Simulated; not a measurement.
## Band gap of MgSiN2 (Pna2_1) from density functionals to GW

What gap does each level of theory give for MgSiN2 (Pna2_1), and in what time?

Method: density functionals, hybrids and G0W0, plane waves, PAW.

## Step 1: Set-up

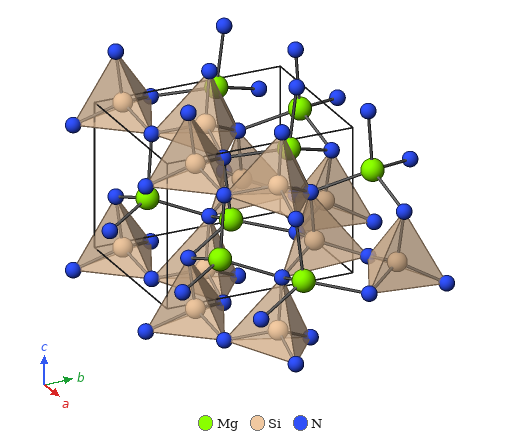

The starting structure, seen from a free direction (magnesium green, silicon light orange, nitrogen blue). 2×1×1 cells are drawn. Some periodic images of atoms are drawn too.

Structure file:

```cif
data_structure
_symmetry_space_group_name_H-M 'P 1'
_symmetry_Int_Tables_number 1
_cell_length_a 5.2708
_cell_length_b 6.4692
_cell_length_c 4.9840
_cell_angle_alpha 90.000
_cell_angle_beta 90.000
_cell_angle_gamma 90.000
_cell_volume 169.94
loop_
_atom_site_label
_atom_site_type_symbol
_atom_site_fract_x
_atom_site_fract_y
_atom_site_fract_z
_atom_site_occupancy
Mg1 Mg 0.08448 0.62255 0.98660 1
Mg2 Mg 0.91552 0.37745 0.48660 1
Mg3 Mg 0.41552 0.12255 0.48660 1
Mg4 Mg 0.58448 0.87745 0.98660 1
Si5 Si 0.06930 0.12490 0.00000 1
Si6 Si 0.93070 0.87510 0.50000 1
Si7 Si 0.43070 0.62490 0.50000 1
Si8 Si 0.56930 0.37510 0.00000 1
N9 N 0.04855 0.09562 0.34720 1
N10 N 0.95145 0.90438 0.84720 1
N11 N 0.45145 0.59562 0.84720 1
N12 N 0.54855 0.40438 0.34720 1
N13 N 0.10859 0.65527 0.41020 1
N14 N 0.89141 0.34473 0.91020 1
N15 N 0.39141 0.15527 0.91020 1
N16 N 0.60859 0.84473 0.41020 1
```

The cell and positions come from the Crystallography Open Database and are kept as given unless a step says otherwise.

The logs state that the PAW files were generated under PBE.

## Step 2: LDA on the 4×4×6 mesh

Levels along a band path and on the mesh show where this functional puts the band edges.

This step: DFT, LDA, plane waves, PAW; PAW set soft_1.

Input file input.yaml:

```yaml
crystal:
  lattice:
    - [5.27078, 0.0, 0.0]
    - [0.0, 6.46916, 0.0]
    - [0.0, 0.0, 4.98401]
  atoms:
    - { symbol: Mg, position: [0.08448, 0.62255, 0.9866] }
    - { symbol: Mg, position: [0.91552, 0.37745, 0.4866] }
    - { symbol: Mg, position: [0.41552, 0.12255, 0.4866] }
    - { symbol: Mg, position: [0.58448, 0.87745, 0.9866] }
    - { symbol: Si, position: [0.0693, 0.1249, 0.0] }
    - { symbol: Si, position: [0.9307, 0.8751, 0.5] }
    - { symbol: Si, position: [0.4307, 0.6249, 0.5] }
    - { symbol: Si, position: [0.5693, 0.3751, 0.0] }
    - { symbol: "N", position: [0.04855, 0.09562, 0.3472] }
    - { symbol: "N", position: [0.95145, 0.90438, 0.8472] }
    - { symbol: "N", position: [0.45145, 0.59562, 0.8472] }
    - { symbol: "N", position: [0.54855, 0.40438, 0.3472] }
    - { symbol: "N", position: [0.10859, 0.65527, 0.4102] }
    - { symbol: "N", position: [0.89141, 0.34473, 0.9102] }
    - { symbol: "N", position: [0.39141, 0.15527, 0.9102] }
    - { symbol: "N", position: [0.60859, 0.84473, 0.4102] }
kpoints:
  mp_grid: { grid: [4, 4, 6] }
  band_path:
    path:
      - [[0.0, 0.0, 0.0], [0.5, 0.0, 0.0], [0.5, 0.5, 0.0], [0.0, 0.5, 0.0], [0.0, 0.0, 0.0], [0.0, 0.0, 0.5], [0.5, 0.0, 0.5], [0.5, 0.5, 0.5], [0.0, 0.5, 0.5], [0.0, 0.0, 0.5]]
      - [[0.5, 0.0, 0.0], [0.5, 0.0, 0.5]]
      - [[0.0, 0.5, 0.0], [0.0, 0.5, 0.5]]
      - [[0.5, 0.5, 0.0], [0.5, 0.5, 0.5]]
    npoints: 10
hamiltonian:
  xc: lda
  pseudopotentials: { kind: paw, paw: { folder: soft_1 }, xc_functional: pbe }
scf:
  occupations: { method: fermi_dirac, width: 0.02 }
  n_extra_bands: 9
output:
  eigenvalues: true
  write_density: true
  write_potential: true
  elf: true
  volumetric_format: npy
```

Started as:

```sh
dft run input.yaml --threads 3 --pin off --max-ram 92160MiB --backend cuda --events-out ev --progress --plain --runs-dir out --devices 1 --max-vram 13GiB
```

Numbers of over 12 decimals in the logs are rounded to 6 here.

Log:

```text
scf.n_extra_bands = 9 over 48 filled bands (N_el = 96.0): the run solves 57 bands
GPUs: using 1 of 1 available (devices: 1).
Engine: dft, x86_64-unknown-linux-gnu
Pseudopotentials: kind: paw
Pseudopotential: Mg, paw, valence charge 10, recommended cutoff 420 eV (normal), soft_1/Mg.paw
Pseudopotential: Si, paw, valence charge 4, recommended cutoff 420 eV (normal), soft_1/Si.paw
Pseudopotential: N, paw, valence charge 5, recommended cutoff 420 eV (normal), soft_1/N.paw
Functional definition: SPW92
  exchange = slater_x
  correlation = pw_c
device memory: the entry about to start is reckoned to put 3.9 GiB on a device that reports 69.5 GiB free (of which the cap on the GPU budget leaves the run 13.0 GiB)
GPU FFT provider: cuFFT
GPU libraries: cuBLAS 13.8.2, cuFFT 12.4.0, cuSOLVER 12.3.4
Crystal: 16 atoms, lattice volume = 169.942 Å³
Basis set: ecut = 420 eV, 3341 PW (Γ)
Bands: 57, of which v1, the nominal top of the filled ones, is band 48 counted from 1 (47 counted from 0)
Symmetry: 4 space group operations
Space group: Pna21 (ITA 33), of the structure as read, at distance tolerance 5.5e-5 Å
k-points: 36 of 96 (time reversal used)
Non-local potential: Mg, projectors of the file, l = 0: 3, l = 1: 2, l = 2: 1
Non-local potential: Si, projectors of the file, l = 0: 2, l = 1: 2, l = 2: 1
Non-local potential: N, projectors of the file, l = 0: 2, l = 1: 2, l = 2: 1
PAW form: soft (Blöchl's): semilocal exchange-correlation on the pseudo side does not see the compensation charge
PAW frozen core: Mg, regenerated for the run's functional, and the local potential with it (the file was generated under x = pbe(κ = 0.804, μ = 0.219515), c = pbe(β = 0.066725))
PAW frozen core: Si, regenerated for the run's functional, and the local potential with it (the file was generated under x = pbe(κ = 0.804, μ = 0.219515), c = pbe(β = 0.066725))
PAW frozen core: N, regenerated for the run's functional, and the local potential with it (the file was generated under x = pbe(κ = 0.804, μ = 0.219515), c = pbe(β = 0.066725))
PAW one-centre angular grid: Mg, 110 points (default); XC on 64 Gauss nodes
PAW one-centre angular grid: Si, 110 points (default); XC on 64 Gauss nodes
PAW one-centre angular grid: N, 110 points (default); XC on 64 Gauss nodes
Initial density: superposition of atomic densities (chi_scale 0.1, normalization cell, long waves kept (reshape's long-wave potential 0.02 eV rms))
Initial wavefunctions: pseudopotential atomic-orbital guess
GPU buffer pool allocated for 58320 grid points (all kernels)
GPU transforms: local potential and band sums: pruned to the plane-wave sphere, on 36×45×36
Functional: x = slater, c = lda
SCF iter   1: F=—  HF=-13061.458315 eV  |F-HF|=—  |Δ(HF+E_count)|=         —  Δρ=1.16e-1  dr2=2.56e1  ethr=3.10e-3  ⟨swp⟩=8.5  Hψ=9524  notcnv=0
preconditioner: auto → Resta (q_TF=auto, 2.481 Å⁻¹)  ε∞=4.1  [insulator: Δε(μ)=5.051 eV  Ē_g=13.041 eV  σ=0.020 eV  W_gap=1.00  n_scr=38 (ndim 8)  ℏωp=22.8 eV  f_vac=0.000  D(μ)=0.00/eV (n_scr^D=0)  ε∞_Penn≈4.1]
SCF iter   2: F=—  HF=-13054.076519 eV  |F-HF|=—  |Δ(HF+E_count)|=    7.38e0  Δρ=4.38e-2  dr2=2.28e0  ethr=3.10e-3  ⟨swp⟩=4.3  Hψ=5368  notcnv=0  defer=88
SCF iter   3: F=—  HF=-13053.525321 eV  |F-HF|=—  |Δ(HF+E_count)|=   5.51e-1  Δρ=2.03e-2  dr2=5.31e-1  ethr=2.38e-3  ⟨swp⟩=2.0  Hψ=2211  notcnv=0  defer=88
SCF iter   4: F=—  HF=-13053.396678 eV  |F-HF|=—  |Δ(HF+E_count)|=   1.29e-1  Δρ=2.12e-3  dr2=7.38e-3  ethr=5.53e-4  ⟨swp⟩=2.9  Hψ=3037  notcnv=0  defer=88
SCF iter   5: F=—  HF=-13053.397649 eV  |F-HF|=—  |Δ(HF+E_count)|=   9.72e-4  Δρ=8.72e-4  dr2=1.03e-3  ethr=7.68e-6  ⟨swp⟩=2.5  Hψ=3782  notcnv=0  defer=88
SCF iter   6: F=—  HF=-13053.397495 eV  |F-HF|=—  |Δ(HF+E_count)|=   1.54e-4  Δρ=5.14e-4  dr2=4.35e-4  ethr=1.07e-6  ⟨swp⟩=2.0  Hψ=3116  notcnv=0  defer=88
SCF iter   7: F=—  HF=-13053.397458 eV  |F-HF|=—  |Δ(HF+E_count)|=   3.71e-5  Δρ=7.32e-5  dr2=5.51e-6  ethr=4.53e-7  ⟨swp⟩=2.0  Hψ=2978  notcnv=0  defer=88
SCF iter   8: F=—  HF=-13053.397582 eV  |F-HF|=—  |Δ(HF+E_count)|=   1.24e-4  Δρ=1.59e-5  dr2=3.02e-7  ethr=5.73e-9  ⟨swp⟩=2.2  Hψ=3385  notcnv=0  defer=88
SCF iter   9: F=-13053.397582 eV  HF=-13053.397582 eV  |F-HF|=1.48e-9  |Δ(HF+E_count)|=   1.96e-8  Δρ=2.88e-6  dr2=1.48e-8  ethr=1.04e-10  ⟨swp⟩=13.0  Hψ=7857  notcnv=0
SCF 1 converged in 9 iterations: F = -13053.397582 eV  dr2 = 1.48e-8
[...]
device memory: the entry about to start is reckoned to put 3.3 GiB on a device that reports 67.2 GiB free (of which the cap on the GPU budget leaves the run 13.0 GiB)
NSCF: frozen V_eff on 124 k-points
SCF converged after 9 iterations
Free energy (F): -13053.397582 eV
Harris-Foulkes:  -13053.397582 eV  (|F-HF|=1.48e-9)
Internal energy: -13053.397582 eV  (E = F + TS)
E sigma→0 (E₀):  -13053.397582 eV
Fermi energy:    9.702214 eV
--- Per-component energies (eV) ---
  E_band       = -1169.506985
  E_kinetic    = 1517.975050
  E_local      = -8067.926865  (includes V_loc(G=0)·N_el)
  E_nonlocal   = 1158.407363
  E_hartree    = 2760.840619
  E_xc         = -815.123335
  E_vxc        = -948.732238  (∫ρ·V_xc dr)
  E_paw        = -4009.390886  (= ΣΔE_a)
  E_vpaw       = -350.921696  (= ΣTr[D̂ρ^β])
  E_aug_tail   = 0.006646  (compensation charges beyond the density's cutoff)
  E_ewald      = -5599.765767
  E_core_change = 1.579593  (= ΣΔE_core)
  E_smearing   = -0.000000  (= −TS)
  E_closure    = 0.000000  (closes the sum)
  Σ components = -13053.397582   (vs F -13053.397582, Δ=0.00e0)
--- Band table (eV; the first three rows and the last of 36) ---
  k-point 0: bands = [... 44 lower, 6.9953, 7.0449, 7.1391, 7.1915, 11.7596, 12.9344, 13.0916, 13.4921, ... 5 higher]
  k-point 1: bands = [... 44 lower, 6.8011, 6.9509, 6.9807, 7.2887, 12.1515, 12.6305, 13.0623, 13.7421, ... 5 higher]
  k-point 2: bands = [... 44 lower, 6.8105, 6.8342, 6.9534, 7.4050, 12.5059, 12.8860, 13.0473, 14.0217, ... 5 higher]
  k-point 35: bands = [... 44 lower, 7.1973, 7.1973, 7.2440, 7.2440, 12.9400, 12.9400, 13.7555, 13.7555, ... 5 higher]
```

It took 18 s on 1 × NVIDIA H100 80GB HBM3 (shared by 6 runs) with 3 threads of AMD EPYC 7R13 (Zen 3), shared host; peak memory 1 GiB; 13 s of CPU time.

The column dr2 measures how far the density is from self-consistency, as an energy; F and HF (Harris–Foulkes) agree once it is small.

Numbers from this step:

* filled bands: 48
* gap: 4.129 eV
* valence top at: T
* conduction bottom at: Γ
* least direct gap: 4.568 eV

Over mesh and path the gap is 4.129 eV, from k = (0.000, 0.500, 0.500) to k = Γ. The least direct gap found is 4.568 eV, at k = Γ.

## Step 3: r2SCAN on the 4×4×6 mesh

r2SCAN is a meta-GGA: it depends on the kinetic-energy density as well as on the density and its gradient.

This step: DFT, r2SCAN, plane waves, PAW; PAW set soft_1.

input.yaml, as its differences from that of step 2:

```diff
@@ -26,12 +26,16 @@
     path:
-      - [[0.0, 0.0, 0.0], [0.5, 0.0, 0.0], [0.5, 0.5, 0.0], [0.0, 0.5, 0.0], [0.0, 0.0, 0.0], [0.0, 0.0, 0.5], [0.5, 0.0, 0.5], [0.5, 0.5, 0.5], [0.0, 0.5, 0.5], [0.0, 0.0, 0.5]]
-      - [[0.5, 0.0, 0.0], [0.5, 0.0, 0.5]]
-      - [[0.0, 0.5, 0.0], [0.0, 0.5, 0.5]]
-      - [[0.5, 0.5, 0.0], [0.5, 0.5, 0.5]]
-    npoints: 10
+      - [0.0, 0.0, 0.0]
+      - [0.5, 0.0, 0.0]
+      - [0.5, 0.5, 0.0]
+      - [0.0, 0.5, 0.0]
+      - [0.0, 0.0, 0.5]
+      - [0.5, 0.0, 0.5]
+      - [0.5, 0.5, 0.5]
+      - [0.0, 0.5, 0.5]
+    npoints: 1
 hamiltonian:
-  xc: lda
-  pseudopotentials: { kind: paw, paw: { folder: soft_1 }, xc_functional: pbe }
+  xc: r2scan
+  pseudopotentials: { kind: paw, paw: { folder: soft_1 } }
 scf:
-  occupations: { method: fermi_dirac, width: 0.02 }
+  occupations: { method: fixed }
   n_extra_bands: 9
@@ -39,5 +43 @@
   eigenvalues: true
-  write_density: true
-  write_potential: true
-  elf: true
-  volumetric_format: npy
```

Log:

```text
[...]
GPUs: using 1 of 1 available (devices: 1).
[...]
GPU FFT provider: cuFFT
GPU libraries: cuBLAS 13.8.2, cuFFT 12.4.0, cuSOLVER 12.3.4
Crystal: 16 atoms, lattice volume = 169.942 Å³
Basis set: ecut = 500 eV, 4315 PW (Γ), exchange–correlation on 160×192×160 points (64 copies of the dense FFT grid, shifted against one another)
Bands: 57, of which v1, the nominal top of the filled ones, is band 48 counted from 1 (47 counted from 0)
Symmetry: 4 space group operations
[...]
k-points: 36 of 96 (time reversal used)
[...]
GPU buffer pool allocated for 76800 grid points (all kernels)
[...]
SCF iter   1: F=—  HF=-13367.045693 eV  |F-HF|=—  |Δ(HF+E_count)|=         —  Δρ=1.20e-1  dr2=2.70e1  dr2_τ=3.48e0  ethr=3.10e-3  ⟨swp⟩=5.2  Hψ=7349  notcnv=0  defer=199
[...]
SCF iter   9: F=-13362.233886 eV  HF=-13362.233886 eV  |F-HF|=2.68e-9  |Δ(HF+E_count)|=   1.75e-7  Δρ=2.16e-6  dr2=6.15e-9  dr2_τ=2.92e-10  ethr=1.04e-10  ⟨swp⟩=14.4  Hψ=8776  notcnv=0
SCF 1 converged in 9 iterations: F = -13362.233886 eV  dr2 = 6.15e-9
[...]
NSCF: frozen V_eff on 8 k-points
SCF converged after 9 iterations
Free energy (F): -13362.233886 eV
[...]
Internal energy: -13362.233886 eV  (E = F + TS)
E sigma→0 (E₀):  -13362.233886 eV
Fermi energy:    7.681071 eV
[...]
--- Band table (eV; the first three rows and the last of 36) ---
  k-point 0: bands = [... 44 lower, 7.0252, 7.0881, 7.1778, 7.2521, 12.4242, 13.7037, 13.9030, 14.3082, ... 5 higher]
  k-point 1: bands = [... 44 lower, 6.8275, 6.9831, 7.0231, 7.3473, 12.8351, 13.4103, 13.8786, 14.5611, ... 5 higher]
  k-point 2: bands = [... 44 lower, 6.8515, 6.8648, 6.9869, 7.4532, 13.2957, 13.6332, 13.8585, 14.8765, ... 5 higher]
  k-point 35: bands = [... 44 lower, 7.2437, 7.2437, 7.2967, 7.2967, 13.7544, 13.7544, 14.5781, 14.5781, ... 5 higher]
```

Elapsed: 10 s, on 1 × NVIDIA H100 80GB HBM3 (shared by 6 runs) with 3 threads; peak memory 1.1 GiB; 13 s of CPU time.

Numbers from this step:

- gap: 4.743 eV
- valence top at: T
- conduction bottom at: Γ
- least direct gap: 5.172 eV

Over mesh and listed points the gap is 4.743 eV, from k = (0.000, 0.500, 0.500) to k = Γ. The least direct gap found is 5.172 eV, at k = Γ. r2SCAN against LDA: 4.743 − 4.129 = +0.614 eV. The runs also differ in plane-wave cutoff (420 eV and 500 eV), so how much of this comes from the functional alone is not known.

## Step 4: HSE06 on the 4×2×4 mesh

HSE06 mixes in a quarter of exact exchange at short range.

This step: DFT, HSE06, plane waves, PAW; PAW set soft_1.

input.yaml, as its differences from that of step 3:

```diff
@@ -23,3 +23,3 @@
 kpoints:
-  mp_grid: { grid: [4, 4, 6] }
+  mp_grid: { grid: [4, 2, 4] }
   band_path:
@@ -36,3 +36,3 @@
 hamiltonian:
-  xc: r2scan
+  xc: hse06
   pseudopotentials: { kind: paw, paw: { folder: soft_1 } }
```

Log:

```text
[...]
GPUs: using 1 of 1 available (devices: 1).
[...]
davidson cushion auto → on  (no smearing: the cushion is to keep the highest requested band from converging to the state above it; pin scf.eigensolver.cushion to override)
[...]
GPU FFT provider: cuFFT
GPU libraries: cuBLAS 13.8.2, cuFFT 12.4.0, cuSOLVER 12.3.4
Crystal: 16 atoms, lattice volume = 169.942 Å³
Basis set: ecut = 420 eV, 3341 PW (Γ)
[...]
Fermi energy:    7.019604 eV
[...]
--- Band table (eV; the first three rows and the last of 18) ---
  k-point 0: bands = [... 44 lower, 6.3671, 6.3898, 6.5151, 6.5590, 12.5334, 13.7994, 13.9839, 14.3997, ... 5 higher]
  k-point 1: bands = [... 44 lower, 6.1301, 6.2164, 6.3200, 6.7458, 13.3408, 13.3515, 13.9481, 14.9308, ... 5 higher]
  k-point 2: bands = [... 44 lower, 6.3010, 6.3010, 6.5640, 6.5640, 13.7281, 13.7281, 14.4065, 14.4065, ... 5 higher]
  k-point 17: bands = [... 44 lower, 6.5597, 6.5597, 6.6165, 6.6165, 13.8255, 13.8255, 14.6751, 14.6751, ... 5 higher]
[key lines of the parts left out:]
Free energy (F): -13332.258317 eV
```

The job ended after 45 s (1 × NVIDIA H100 80GB HBM3 (shared by 6 runs) with 3 threads; peak memory 1.6 GiB; 60 s of CPU time).

This step gave:

```yaml
gap: 5.514 eV
valence_top_at: T
conduction_bottom_at: Γ
least_direct_gap: 5.974 eV
exact_exchange_fraction: 0.25
```

Over mesh and listed points the gap is 5.514 eV, from k = (0.000, 0.500, 0.500) to k = Γ. The least direct gap found is 5.974 eV, at k = Γ. HSE06 against LDA: 5.514 − 4.129 = +1.385 eV. The runs also differ in mesh (4×4×6 and 4×2×4), so how much of this comes from the functional alone is not known.

## Step 5: PBE0 on the 4×2×4 mesh

PBE0 mixes in a quarter of exact exchange at all distances.

This step: DFT, PBE0, plane waves, PAW; PAW set soft_1.

input.yaml, as its differences from that of step 4:

```diff
@@ -36,3 +36,3 @@
 hamiltonian:
-  xc: hse06
+  xc: pbe0
   pseudopotentials: { kind: paw, paw: { folder: soft_1 } }
```

Log:

```text
[...]
GPUs: using 1 of 1 available (devices: 1).
[...]
GPU FFT provider: cuFFT
GPU libraries: cuBLAS 13.8.2, cuFFT 12.4.0, cuSOLVER 12.3.4
Crystal: 16 atoms, lattice volume = 169.942 Å³
Basis set: ecut = 420 eV, 3341 PW (Γ)
Bands: 57, of which v1, the nominal top of the filled ones, is band 48 counted from 1 (47 counted from 0)
Symmetry: 4 space group operations
[...]
k-points: 18 of 32 (time reversal used)
[...]
Fermi energy:    6.630682 eV
[...]
--- Band table (eV; the first three rows and the last of 18) ---
  k-point 0: bands = [... 44 lower, 5.9804, 5.9964, 6.1288, 6.1645, 12.8786, 14.1638, 14.3479, 14.7646, ... 5 higher]
  k-point 1: bands = [... 44 lower, 5.7371, 5.8209, 5.9317, 6.3533, 13.6953, 13.7101, 14.3115, 15.3007, ... 5 higher]
  k-point 2: bands = [... 44 lower, 5.9102, 5.9102, 6.1700, 6.1700, 14.0894, 14.0894, 14.7704, 14.7704, ... 5 higher]
  k-point 17: bands = [... 44 lower, 6.1680, 6.1680, 6.2246, 6.2246, 14.1875, 14.1875, 15.0392, 15.0392, ... 5 higher]
[key lines of the parts left out:]
Free energy (F): -13334.135682 eV
```

It took 55 s on 1 × NVIDIA H100 80GB HBM3 (shared by 6 runs) with 3 threads; peak memory 1.6 GiB; 75 s of CPU time.

This step gave:

* gap: 6.248 eV
* valence top at: T
* conduction bottom at: Γ
* least direct gap: 6.714 eV
* exact-exchange fraction: 0.25

Over mesh and listed points the gap is 6.248 eV, from k = (0.000, 0.500, 0.500) to k = Γ. The least direct gap found is 6.714 eV, at k = Γ. PBE0 against HSE06: 6.248 − 5.514 = +0.734 eV, with the same mesh, files and cutoff, and both edges at the same k points.

## Step 6: G0W0@LDA, 4×2×4 mesh, 931 empty bands, screening to 180 eV, PAW set soft_1 files

G0W0 replaces the xc potential by a self-energy built once from the orbitals of the start. Levels are corrected in the window of bands that the input names, at points of the mesh.

This step: G0W0 on LDA, plane waves, PAW; PAW set soft_1.

input.yaml, as its differences from that of step 5:

```diff
@@ -24,20 +24,12 @@
   mp_grid: { grid: [4, 2, 4] }
-  band_path:
-    path:
-      - [0.0, 0.0, 0.0]
-      - [0.5, 0.0, 0.0]
-      - [0.5, 0.5, 0.0]
-      - [0.0, 0.5, 0.0]
-      - [0.0, 0.0, 0.5]
-      - [0.5, 0.0, 0.5]
-      - [0.5, 0.5, 0.5]
-      - [0.0, 0.5, 0.5]
-    npoints: 1
 hamiltonian:
-  xc: pbe0
-  pseudopotentials: { kind: paw, paw: { folder: soft_1 } }
+  xc: lda
+  pseudopotentials: { kind: paw, paw: { folder: soft_1 }, xc_functional: pbe }
 scf:
   occupations: { method: fixed }
-  n_extra_bands: 9
-output:
-  eigenvalues: true
+gw:
+  n_empty_bands: 931
+  ecut_chi: 180.0
+  qp_bands: [v4, c4]
+  qp_kpoints: band_edges
+  screening: { model: contour_deformation }
```

Log:

```text
GPUs: using 1 of 1 available (devices: 1).
[...]
GPU FFT provider: cuFFT
GPU libraries: cuBLAS 13.8.2, cuFFT 12.4.0, cuSOLVER 12.3.4
Crystal: 16 atoms, lattice volume = 169.942 Å³
Basis set: ecut = 420 eV, 3341 PW (Γ)
Bands: 64, of which v1, the nominal top of the filled ones, is band 48 counted from 1 (47 counted from 0)
Symmetry: 4 space group operations
[...]
k-points: 18 of 32 (time reversal used)
[...]
0    52     13.4924    -5.8372    -4.4377   -11.1530  0.8243    14.3770    14.3706  root
[...]
17    49     12.9404    -6.6976    -4.3243   -11.9019  0.8237    13.8265    13.8204  root
    17    50     12.9404    -6.6976    -4.3243   -11.9019  0.8237    13.8265    13.8204  root
    17    51     13.7559    -7.0447    -4.4187   -12.3605  0.8159    14.6600    14.6530  root
    17    52     13.7559    -7.0447    -4.4187   -12.3605  0.8159    14.6600    14.6530  root
[key lines of the parts left out:]
SCF converged after 9 iterations
Free energy (F): -13053.386441 eV
Fermi energy:    7.632073 eV
```

Elapsed: 78 s, on 1 × NVIDIA H100 80GB HBM3 (shared by 6 runs) with 3 threads; peak memory 4.2 GiB; 2 min of CPU time.

This step gave:

```
bands summed                                    : 979
RPA ε∞ on this mesh (eigenvalues)               : 4.194, 4.203, 4.251
plane waves in the screening matrix             : 931
G0W0 gap over the corrected points              : 5.775 eV
k of the valence top                            : 0, -0.5, -0.5
k of the conduction bottom                      : 0, 0, 0
starting gap on the mesh                        : 4.128 eV
Z at the valence top                            : 0.7770
Z at the conduction bottom                      : 0.8151
least direct G0W0 gap over the corrected points : 6.259 eV
```

Over all 18 irreducible mesh points the G0W0 gap is 5.775 eV, from k = (0.000, -0.500, -0.500) to k = Γ. The LDA gap of this run on the mesh is 4.128 eV. The two states that bound the G0W0 gap lie that far apart at the start, so the correction of the gap is 5.775 − 4.128 = +1.647 eV.

(Continued in part 2 of 2.)

[Paths, hosts, dates, memory and timing lines, banners, echoed tables and standing remarks are left out of the program output.]

[Logs are printed without paths, hosts, clocks, repeated set-up lines and the standing remarks that a program may print on its own settings, such as how far it seeks lower states.]

[Runs of the session that timed out or met a known fault of the program may be left out.]

[Cells called generated may have been cut or substituted from an entry of the Crystallography Open Database or the Materials Project.]

[Hosts, paths, dates, database ids (printed as entryN), source tags and the programs' standing remarks are cut or masked in the printed files.]

[Where an RPA ε∞ is given, it is that of the G0W0 mesh and is not shown converged in it. Names of k-points follow the symmetry that the program found, which can be lower than the space group named. Band edges on a path are those of the sampled points; other points can move an edge, and change direct to indirect where valleys lie close.]

[Hybrid gaps are those of their k-mesh and are not shown converged in it.]
